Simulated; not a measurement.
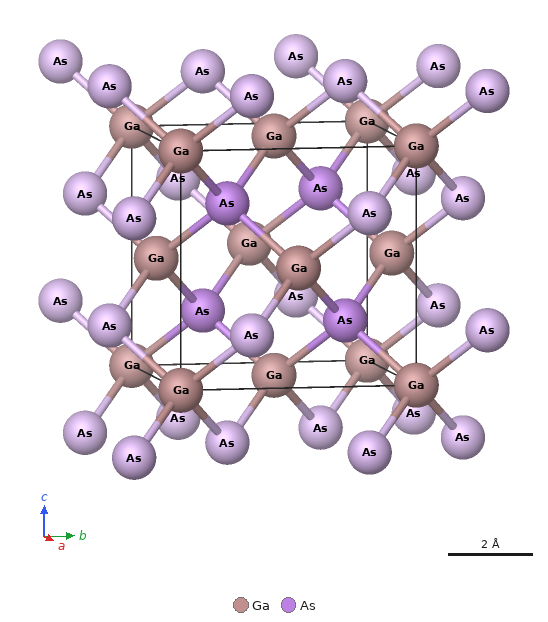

Figure 1. The input geometry (ball-and-stick view of the cell 4 times as large as that of the calculation, set on its symmetry axes, seen slightly off an axis; neighbours outside the cell are drawn fainter). Near neighbours in the crystal (not all of them lie inside the picture): Ga has 4 As at 2.49 Å; As has 4 Ga at 2.49 Å.

# Geometry relaxation of GaAs

System: GaAs (F-43m, 2 atoms in the cell).
Method: DFT, LDA, plane waves, PAW, no spin polarisation.

The structure derives from a Materials Project entry.

**Input file**
```yaml
crystal:
  lattice:
    - [0.0, 2.87509105, 2.87509105]
    - [2.87509105, 0.0, 2.87509105]
    - [2.87509105, 2.87509105, 0.0]
  atoms:
    - { symbol: Ga, position: [0.0, 0.0, 0.0] }
    - { symbol: As, position: [0.75, 0.75, 0.75] }
basis:
  ecutwfc: 420
kpoints:
  mp_grid: { grid: [12, 12, 12] }
hamiltonian:
  xc: lda
scf:
  occupations: { method: gaussian, width: 0.1 }
output:
  forces: true
  stress: true
  eigenvalues: true
  write_density: true
  write_potential: true
  elf: true
  volumetric_format: npy
relax:
  adjacent_minimum: "off"
  f_tol: 0.005
  max_steps: 80
  cell: { stress_tol: 0.05 }
```

Run on 4 threads of Intel Xeon @ 2.70GHz, 189 GiB of memory available, shared host.

Launched with:
```bash
dft run input.yaml --threads 4 --pin off --max-ram 8192MiB --backend cpu --events-out ev --progress --plain --runs-dir out
```

**What the program printed**
```
Engine: dft, x86_64-unknown-linux-gnu
Pseudopotentials: kind: paw
Pseudopotential: Ga, paw, valence charge 13, recommended cutoff 420 eV (normal), Ga.paw
Pseudopotential: As, paw, valence charge 15, recommended cutoff 420 eV (normal), As.paw
Functional definition: SPW92
  exchange = slater_x
  correlation = pw_c
Crystal: 2 atoms, lattice volume = 47.532 Å³
Basis set: ecut = 420 eV, 941 PW (Γ)
Bands: 18, of which v1, the nominal top of the filled ones, is band 14 counted from 1 (13 counted from 0)
Symmetry: 24 space group operations
Space group: F-43m (ITA 216), of the structure as read, at distance tolerance 3.6e-5 Å
k-points: 72 of 1728 (time reversal used)
Non-local potential: Ga, projectors of the file, l = 0: 2, l = 1: 2, l = 2: 3, l = 3: 1
Non-local potential: As, projectors of the file, l = 0: 2, l = 1: 2, l = 2: 3, l = 3: 1
PAW form: soft (Blöchl's): semilocal exchange-correlation on the pseudo side does not see the compensation charge
PAW frozen core: Ga, regenerated for the run's functional, and the local potential with it (the file was generated under x = pbe(κ = 0.804, μ = 0.2195149727645171), c = pbe(β = 0.06672455060314922))
PAW frozen core: As, regenerated for the run's functional, and the local potential with it (the file was generated under x = pbe(κ = 0.804, μ = 0.2195149727645171), c = pbe(β = 0.06672455060314922))
PAW one-centre angular grid: Ga, 590 points (default); XC on 64 Gauss nodes
PAW one-centre angular grid: As, 590 points (default); XC on 64 Gauss nodes
Initial density: superposition of atomic densities (neutral atoms: chi_scale 0, normalization atom), corrected by the library's trained network
Initial wavefunctions: pseudopotential atomic-orbital guess
Functional: x = slater, c = lda
SCF iter   1: F=—  HF=-8481.243874 eV  |F-HF|=—  |Δ(HF+E_count)|=         —  Δρ=5.30e-3  dr2=9.72e-3  ethr=1.77e-3  ⟨swp⟩=5.3  Hψ=6030  notcnv=0
preconditioner: auto → none  [insulator: Δε(μ)=0.676 eV  Ē_g=15.226 eV  σ=0.100 eV  W_gap=0.77  n_scr=14 (ndim 8)  ℏωp=22.9 eV  f_vac=0.105  D(μ)=0.03/eV (n_scr^D=0)  ε∞_Penn≈3.3]
SCF iter   2: F=—  HF=-8481.240563 eV  |F-HF|=—  |Δ(HF+E_count)|=   3.31e-3  Δρ=2.58e-3  dr2=1.31e-3  ethr=3.47e-5  ⟨swp⟩=2.2  Hψ=2557  notcnv=0
SCF iter   3: F=—  HF=-8481.240446 eV  |F-HF|=—  |Δ(HF+E_count)|=   1.17e-4  Δρ=8.04e-4  dr2=2.37e-4  ethr=4.69e-6  ⟨swp⟩=2.0  Hψ=1930  notcnv=0
SCF iter   4: F=—  HF=-8481.240373 eV  |F-HF|=—  |Δ(HF+E_count)|=   7.28e-5  Δρ=2.70e-4  dr2=1.53e-5  ethr=8.46e-7  ⟨swp⟩=2.0  Hψ=1943  notcnv=0
SCF iter   5: F=—  HF=-8481.240371 eV  |F-HF|=—  |Δ(HF+E_count)|=   2.31e-6  Δρ=2.01e-5  dr2=1.04e-7  ethr=5.46e-8  ⟨swp⟩=2.0  Hψ=1798  notcnv=0
SCF iter   6: F=-8481.240371 eV  HF=-8481.240371 eV  |F-HF|=2.54e-8  |Δ(HF+E_count)|=   4.13e-9  Δρ=7.24e-6  dr2=1.32e-8  ethr=3.57e-10  ⟨swp⟩=8.6  Hψ=9348  notcnv=0
SCF 1 converged in 6 iterations: F = -8481.240371 eV  dr2 = 1.32e-8
  greatest PAW one-centre occupation: 0.999 electrons in one spin orbital (limit 2), on the As atom at site 1 (counted from 0), in its partial waves of l = 2
relax step   1: F+E_penalty+E_count = -8481.24037065 eV  Δ(F+E_penalty+E_count) = +0.000e0 eV  max|allowed force component| = 1.191e-16 eV/Å  Δτ_max = 0.0000 Å  P = -4.782 GPa  Ω = 47.532 Å³  (6 SCF iters, dr2 threshold 1.00e-7 eV, accepted)
Crystal: 2 atoms, lattice volume = 44.449 Å³
Basis set: ecut = 420 eV, 893 PW (Γ)
Initial density: handed on by an earlier stage of this run
Initial wavefunctions: those handed on with the density
iter 1 solved again at ethr=1.61e-5 eV; its pass at ethr=3.10e-3 eV (dr2=4.51e-3 eV) is discarded
SCF iter   1: F=—  HF=-8481.298339 eV  |F-HF|=—  |Δ(HF+E_count)|=         —  Δρ=2.81e-3  dr2=4.53e-3  ethr=1.61e-5  ⟨swp⟩=1.0  Hψ=7281  notcnv=0
preconditioner: auto → none  [insulator: Δε(μ)=0.412 eV  Ē_g=15.558 eV  σ=0.100 eV  W_gap=1.00  n_scr=14 (ndim 8)  ℏωp=23.6 eV  f_vac=0.053  D(μ)=0.00/eV (n_scr^D=0)  ε∞_Penn≈3.3]
SCF iter   2: F=—  HF=-8481.297070 eV  |F-HF|=—  |Δ(HF+E_count)|=   1.27e-3  Δρ=1.21e-3  dr2=6.31e-4  ethr=1.61e-5  ⟨swp⟩=2.0  Hψ=1487  notcnv=0
SCF iter   3: F=—  HF=-8481.296942 eV  |F-HF|=—  |Δ(HF+E_count)|=   1.28e-4  Δρ=2.55e-4  dr2=3.83e-5  ethr=2.25e-6  ⟨swp⟩=2.8  Hψ=2293  notcnv=0
SCF iter   4: F=—  HF=-8481.296923 eV  |F-HF|=—  |Δ(HF+E_count)|=   1.90e-5  Δρ=9.30e-5  dr2=1.77e-6  ethr=1.37e-7  ⟨swp⟩=2.0  Hψ=2304  notcnv=0
SCF iter   5: F=—  HF=-8481.296923 eV  |F-HF|=—  |Δ(HF+E_count)|=   1.04e-7  Δρ=2.79e-5  dr2=2.58e-7  ethr=7.14e-10  ⟨swp⟩=9.4  Hψ=10974  notcnv=0
SCF iter   6: F=-8481.296923 eV  HF=-8481.296923 eV  |F-HF|=4.69e-10  |Δ(HF+E_count)|=   1.68e-7  Δρ=5.28e-6  dr2=5.80e-9  ethr=7.14e-10  ⟨swp⟩=8.7  Hψ=8878  notcnv=0
SCF 2 converged in 6 iterations: F = -8481.296923 eV  dr2 = 5.80e-9
  Residual-converged pass: ⟨swp⟩=1.0  Hψ=1585  notcnv=0  max |occ|·‖R‖ = 7.1e-9 eV (tolerance 1.0e-8 eV)  dr2=5.80e-9  dr2_onsite=4.80e-9  max |Δocc| = 1.8e-11
relax step   2: F+E_penalty+E_count = -8481.29692325 eV  Δ(F+E_penalty+E_count) = -5.655e-2 eV  max|allowed force component| = 1.959e-17 eV/Å  Δτ_max = 0.0000 Å  P = -0.765 GPa  Ω = 44.449 Å³  energy of the carried Pulay correction = +5.232e-4 eV  (6 SCF iters, dr2 threshold 2.00e-7 eV, accepted)
Crystal: 2 atoms, lattice volume = 43.906 Å³
Basis set: ecut = 420 eV, 869 PW (Γ)
iter 1 solved again at ethr=5.95e-7 eV; its pass at ethr=3.10e-3 eV (dr2=1.66e-4 eV) is discarded
SCF iter   1: F=—  HF=-8481.298166 eV  |F-HF|=—  |Δ(HF+E_count)|=         —  Δρ=5.32e-4  dr2=1.63e-4  ethr=5.95e-7  ⟨swp⟩=2.0  Hψ=7231  notcnv=0
preconditioner: auto → none  [insulator: Δε(μ)=0.500 eV  Ē_g=15.604 eV  σ=0.100 eV  W_gap=1.00  n_scr=14 (ndim 8)  ℏωp=23.8 eV  f_vac=0.064  D(μ)=0.00/eV (n_scr^D=0)  ε∞_Penn≈3.3]
SCF iter   2: F=—  HF=-8481.298120 eV  |F-HF|=—  |Δ(HF+E_count)|=   4.52e-5  Δρ=2.31e-4  dr2=2.29e-5  ethr=5.83e-7  ⟨swp⟩=2.0  Hψ=1501  notcnv=0
SCF iter   3: F=—  HF=-8481.298116 eV  |F-HF|=—  |Δ(HF+E_count)|=   4.52e-6  Δρ=4.83e-5  dr2=1.39e-6  ethr=8.19e-8  ⟨swp⟩=2.5  Hψ=2359  notcnv=0
SCF iter   4: F=-8481.298115 eV  HF=-8481.298115 eV  |F-HF|=2.18e-8  |Δ(HF+E_count)|=   6.76e-7  Δρ=1.78e-5  dr2=6.45e-8  ethr=7.14e-10  ⟨swp⟩=9.3  Hψ=11391  notcnv=0
SCF 3 converged in 4 iterations: F = -8481.298115 eV  dr2 = 6.45e-8
relax step   3: F+E_penalty+E_count = -8481.29811520 eV  Δ(F+E_penalty+E_count) = -1.192e-3 eV  max|allowed force component| = 5.262e-17 eV/Å  Δτ_max = 0.0000 Å  P = +0.129 GPa  Ω = 43.906 Å³  energy of the carried Pulay correction = +6.189e-4 eV  (4 SCF iters, dr2 threshold 2.00e-7 eV, accepted)
Crystal: 2 atoms, lattice volume = 43.984 Å³
iter 1 solved again at ethr=1.27e-8 eV; its pass at ethr=3.10e-3 eV (dr2=3.57e-6 eV) is discarded
SCF iter   1: F=—  HF=-8481.298133 eV  |F-HF|=—  |Δ(HF+E_count)|=         —  Δρ=7.58e-5  dr2=3.41e-6  ethr=1.27e-8  ⟨swp⟩=2.0  Hψ=7049  notcnv=0
preconditioner: auto → none  [insulator: Δε(μ)=0.486 eV  Ē_g=15.593 eV  σ=0.100 eV  W_gap=1.00  n_scr=14 (ndim 8)  ℏωp=23.8 eV  f_vac=0.066  D(μ)=0.00/eV (n_scr^D=0)  ε∞_Penn≈3.3]
SCF iter   2: F=—  HF=-8481.298132 eV  |F-HF|=—  |Δ(HF+E_count)|=   1.10e-6  Δρ=3.00e-5  dr2=4.23e-7  ethr=1.22e-8  ⟨swp⟩=2.0  Hψ=1559  notcnv=0
SCF iter   3: F=-8481.298132 eV  HF=-8481.298132 eV  |F-HF|=4.96e-8  |Δ(HF+E_count)|=   1.19e-7  Δρ=7.72e-6  dr2=3.97e-8  ethr=1.48e-10  ⟨swp⟩=5.9  Hψ=7943  notcnv=0
SCF 4 converged in 3 iterations: F = -8481.298132 eV  dr2 = 3.97e-8
relax step   4: F+E_penalty+E_count = -8481.29813170 eV  Δ(F+E_penalty+E_count) = -1.650e-5 eV  max|allowed force component| = 4.221e-17 eV/Å  Δτ_max = 0.0000 Å  P = -0.003 GPa  Ω = 43.984 Å³  energy of the carried Pulay correction = +6.052e-4 eV  (3 SCF iters, dr2 threshold 4.14e-8 eV, accepted)
Initial wavefunctions: pseudopotential atomic-orbital guess (no wavefunctions were taken with the density)
iter 1 solved again at ethr=2.70e-7 eV; its pass at ethr=3.10e-3 eV (dr2=7.56e-5 eV) is discarded
SCF iter   1: F=—  HF=-8481.297563 eV  |F-HF|=—  |Δ(HF+E_count)|=         —  Δρ=6.01e-5  dr2=5.03e-7  ethr=2.70e-7  ⟨swp⟩=2.2  Hψ=8875  notcnv=0
preconditioner: auto → none  [insulator: Δε(μ)=0.486 eV  Ē_g=15.593 eV  σ=0.100 eV  W_gap=1.00  n_scr=14 (ndim 8)  ℏωp=23.8 eV  f_vac=0.068  D(μ)=0.00/eV (n_scr^D=0)  ε∞_Penn≈3.3]
SCF iter   2: F=—  HF=-8481.297563 eV  |F-HF|=—  |Δ(HF+E_count)|=   7.12e-7  Δρ=5.05e-5  dr2=4.69e-7  ethr=1.80e-9  ⟨swp⟩=2.0  Hψ=2302  notcnv=0
SCF iter   3: F=—  HF=-8481.297563 eV  |F-HF|=—  |Δ(HF+E_count)|=   1.64e-8  Δρ=9.30e-6  dr2=2.26e-8  ethr=1.68e-9  ⟨swp⟩=2.0  Hψ=1829  notcnv=0
SCF iter   4: F=—  HF=-8481.297563 eV  |F-HF|=—  |Δ(HF+E_count)|=   3.94e-8  Δρ=3.42e-6  dr2=3.01e-9  ethr=8.08e-11  ⟨swp⟩=2.0  Hψ=1953  notcnv=0
SCF iter   5: F=—  HF=-8481.297563 eV  |F-HF|=—  |Δ(HF+E_count)|=  8.08e-10  Δρ=8.65e-7  dr2=1.39e-10  ethr=1.07e-11  ⟨swp⟩=2.0  Hψ=2302  notcnv=0
SCF iter   6: F=-8481.297563 eV  HF=-8481.297563 eV  |F-HF|=1.82e-12  |Δ(HF+E_count)|=  7.28e-12  Δρ=1.65e-7  dr2=4.09e-12  ethr=1.00e-12  ⟨swp⟩=5.1  Hψ=5612  notcnv=0
SCF 5 converged in 6 iterations: F = -8481.297563 eV  dr2 = 4.09e-12
relax step   5: F+E_penalty+E_count = -8481.29756328 eV  Δ(F+E_penalty+E_count) = +5.684e-4 eV  max|allowed force component| = 2.570e-17 eV/Å  Δτ_max = 0.0000 Å  P = -0.006 GPa  Ω = 43.984 Å³  stress off target by 5.66e-3 GPa  SCF on the basis re-selected at this cell (its energy is not comparable with the rows above)  (6 SCF iters)
```

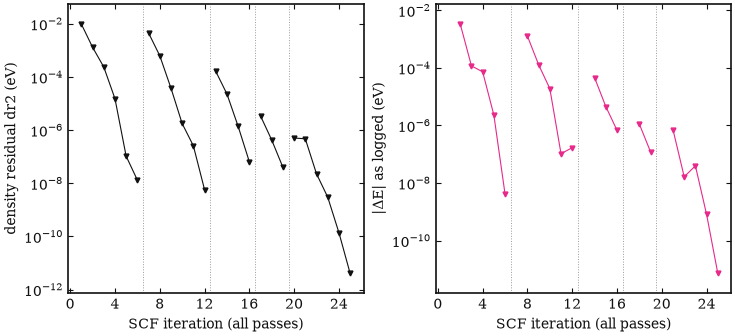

Figure 2. Convergence of the self-consistent field: density residual dr2 and size of the energy change against the SCF iteration. The dotted lines part the SCF passes of the relaxation: geometry steps, rejected trials and re-solves on a re-selected basis. The 5 passes take 3 to 6 iterations each, 25 in all.

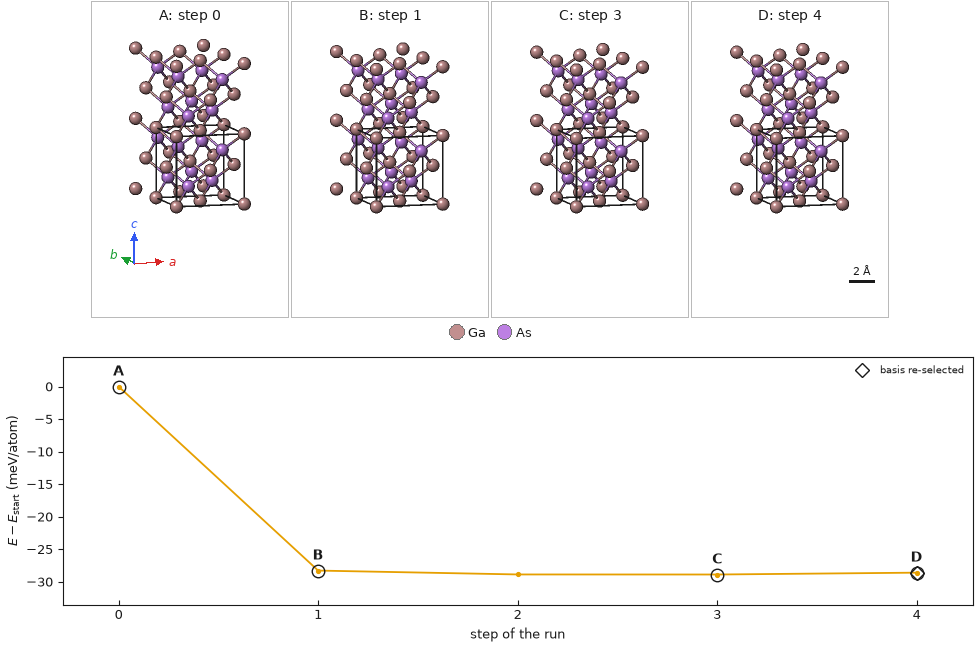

Figure 3. Frames of the relaxation (ball-and-stick view of the cell 4 times as large as that of the calculation, set on its symmetry axes, repeated 1 × 2 × 2, seen slightly off an axis) above the curves, on which the letters mark them (the first geometry is step 0 here and step 1 in the log).

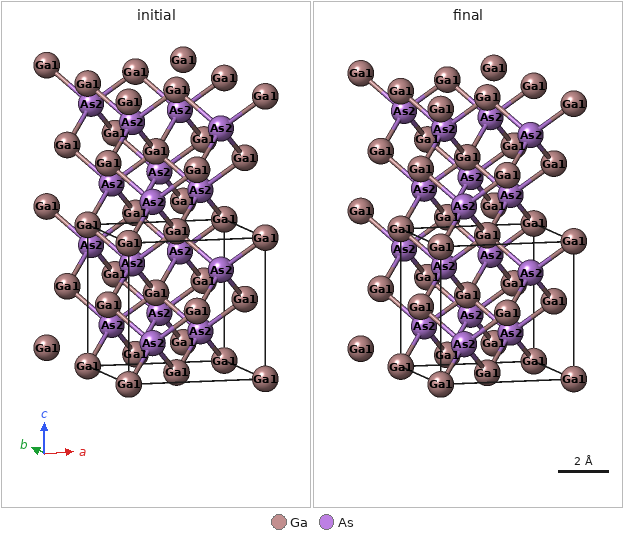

Figure 4. Before (left) and after (right) the relaxation, at one scale (ball-and-stick view of the cell 4 times as large as that of the calculation, set on its symmetry axes, repeated 1 × 2 × 2, seen slightly off an axis). The atoms keep their places relative to the cell (all moves are under 0.005 Å). Cell: a = b = c 5.750 → 5.603 Å (−2.6 %). Volume −7.5 %. Among the contacts that change: Ga1–As2 2.490 → 2.426 Å. The space group stays F-43m (No. 216). Over 3 geometry steps the energy falls by 28.9 meV per atom. All forces vanish by symmetry, so only the cell relaxes. Pressure: −4.78 GPa at the start and −0.01 GPa at the end. A last SCF at the same geometry on a re-selected plane-wave basis shifts the energy by +0.3 meV per atom. (Atoms are counted from 1 in the order of the input.)

```
basis re-selected at this cell: Δ(F+E_penalty+E_count) = +5.684e-4 eV, ΔP = -0.003 GPa vs the last step (what re-selecting the basis moved, of the pressure what is left beyond the Pulay correction that the steps carried, after the strain that the cell walked since its last selection, with what the two solves' SCF thresholds leave and, on support functions, any second-order correction that the steps lacked; it is no measure of the basis error at this ecutwfc). The dense FFT grid was sized anew with the basis: this SCF ran on 27×27×27 points, the steps before it on 30×30×30, so part of this shift can come from that change (see relax.cell in the input reference). This SCF's stress stands 5.66e-3 GPa from its target on what of the cell is left free (relax.cell.stress_tol is 5.00e-2 GPa) and its largest allowed force component is 2.57e-17 eV/Å (relax.f_tol is 5.00e-3 eV/Å): within both
SCF converged after 6 iterations
Free energy (F): -8481.297563 eV
Harris-Foulkes:  -8481.297563 eV  (|F-HF|=1.82e-12)
Internal energy: -8481.297563 eV  (E = F + TS)
E sigma→0 (E₀):  -8481.297563 eV
Entropy (-TS):   -0.000000 eV (-0.000 meV/atom)
Fermi energy:    8.491611 eV
--- Per-component energies (eV) ---
  E_band       = -315.035914
  E_kinetic    = 220.937662
  E_local      = -3887.743093  (includes V_loc(G=0)·N_el)
  E_nonlocal   = -238.592239
  E_hartree    = 1958.217719
  E_xc         = -148.328585
  E_vxc        = -138.914596  (∫ρ·V_xc dr)
  E_paw        = -3666.630249  (= ΣΔE_a)
  E_vpaw       = -187.158934  (= ΣTr[D̂ρ^β])
  E_aug_tail   = -0.000107  (compensation charges beyond the density's cutoff)
  E_ewald      = -2722.962382
  E_core_change = 3.803710  (= ΣΔE_core)
  E_smearing   = -0.000000  (= −TS)
  E_closure    = 0.000000  (closes the sum)
  Σ components = -8481.297563   (vs F -8481.297563, Δ=0.00e0)
--- Forces (eV/Å), atoms counted from 1 ---
  atom   1  Ga    -0.00000000    -0.00000000     0.00000000
  atom   2  As     0.00000000     0.00000000    -0.00000000
  max |Σ_I F_I| component: 4.58e-17 eV/Å
--- Stress (GPa, compression-positive) ---
       -0.005659      -0.000000      -0.000000
       -0.000000      -0.005659       0.000000
       -0.000000       0.000000      -0.005659
  P = ⅓ Tr σ = -0.0057 GPa (-0.057 kbar)
--- Band table (eV; the first three rows and the last of 72) ---
  k-point 0: bands = ["-27.0886", "-27.0886", "-27.0886", "-27.0775", "-27.0775", "-6.7099", "-6.7099", "-6.7099", "-6.6250", "-6.6250", "-4.7399", "8.2379", "8.2379", "8.2379", "8.7242", "11.9334", "11.9334", "11.9334"]
  k-point 1: bands = ["-27.0886", "-27.0885", "-27.0885", "-27.0775", "-27.0775", "-6.7170", "-6.7081", "-6.7081", "-6.6252", "-6.6252", "-4.6549", "6.9846", "8.1186", "8.1186", "9.5834", "12.0872", "12.1085", "12.1085"]
  k-point 2: bands = ["-27.0885", "-27.0883", "-27.0883", "-27.0775", "-27.0775", "-6.7353", "-6.7034", "-6.7034", "-6.6253", "-6.6253", "-4.4074", "5.4494", "7.8399", "7.8399", "9.8334", "12.4977", "12.4977", "12.8979"]
  k-point 71: bands = ["-27.0883", "-27.0879", "-27.0866", "-27.0777", "-27.0768", "-6.8182", "-6.6758", "-6.6621", "-6.6368", "-6.6214", "-2.0660", "1.4370", "4.5555", "4.7462", "12.8914", "12.8993", "13.6262", "14.2068"]
--- Relaxed structure (4 steps of the walk, 4 accepted, 1 SCFs on fresh bases) ---
  F+E_penalty+E_count = -8481.29756328 eV   max|allowed force component| = 2.570e-17 eV/Å   (the final SCF, on the basis selected at the relaxed cell)
  cell:  # Å, volume = 43.9836 Å³
    - [-7.897826650988163e-34, 2.801690796002721, 2.801690796002721]
    - [2.801690796002721, 6.483860911859638e-33, 2.801690796002721]
    - [2.801690796002721, 2.801690796002721, 7.197212996465021e-33]
  atoms:
    - { symbol: Ga, position: [8.661176948750663e-34, -7.764531439856838e-34, -9.093799684559356e-34] }
    - { symbol: As, position: [0.7500000000000001, 0.7500000000000001, 0.7500000000000001] }
```

**Trajectory as extended XYZ (Å, eV, eV/Å), 5 frames, from step=1 to step=5**
```
2
Lattice="0.0000 2.8751 2.8751 2.8751 0.0000 2.8751 2.8751 2.8751 0.0000" Properties=species:S:1:pos:R:3:forces:R:3 step=1 energy=-8481.24037 pressure_GPa=-4.78
Ga    0.0000    0.0000    0.0000    0.0000   0.0000   0.0000
As    4.3126    4.3126    4.3126    0.0000   0.0000   0.0000
2
Lattice="0.0000 2.8115 2.8115 2.8115 0.0000 2.8115 2.8115 2.8115 0.0000" Properties=species:S:1:pos:R:3:forces:R:3 step=2 energy=-8481.29692 pressure_GPa=-0.77
Ga    0.0000    0.0000    0.0000    0.0000   0.0000   0.0000
As    4.2173    4.2173    4.2173    0.0000   0.0000   0.0000
2
Lattice="0.0000 2.8001 2.8001 2.8001 0.0000 2.8001 2.8001 2.8001 0.0000" Properties=species:S:1:pos:R:3:forces:R:3 step=3 energy=-8481.29811 pressure_GPa=0.13
Ga    0.0000    0.0000    0.0000    0.0000   0.0000   0.0000
As    4.2001    4.2001    4.2001    0.0000   0.0000   0.0000
2
Lattice="0.0000 2.8017 2.8017 2.8017 0.0000 2.8017 2.8017 2.8017 0.0000" Properties=species:S:1:pos:R:3:forces:R:3 step=4 energy=-8481.29813 pressure_GPa=-0.00
Ga    0.0000    0.0000    0.0000    0.0000   0.0000   0.0000
As    4.2025    4.2025    4.2025    0.0000   0.0000   0.0000
2
Lattice="0.0000 2.8017 2.8017 2.8017 0.0000 2.8017 2.8017 2.8017 0.0000" Properties=species:S:1:pos:R:3:forces:R:3 step=5 energy=-8481.29756 pressure_GPa=-0.01
Ga    0.0000    0.0000    0.0000    0.0000   0.0000   0.0000
As    4.2025    4.2025    4.2025    0.0000   0.0000   0.0000
```

**Key numbers**

- outcome: converged
- space group (tolerance 0.01 Å): F-43m (216)
- electrons treated: 28
- free energy: −8481.2976 eV
- Fermi energy: 8.492 eV
- gap on the k-point mesh: 0.49 eV
- pressure: −0.01 GPa
- final volume: 43.98 Å³
- largest force (length of the vector) at the end: under 0.001 eV/Å
- final cell: a = 3.962 Å, b = 3.962 Å, c = 3.962 Å, α = 60.00°, β = 60.00°, γ = 60.00°
- wall time: 15 s (CPU time 56 s)
- peak memory: 0.47 GiB

**Remarks**

These settings are looser than, or depart from, a standard set-up, so the numbers are not reference values for this system.
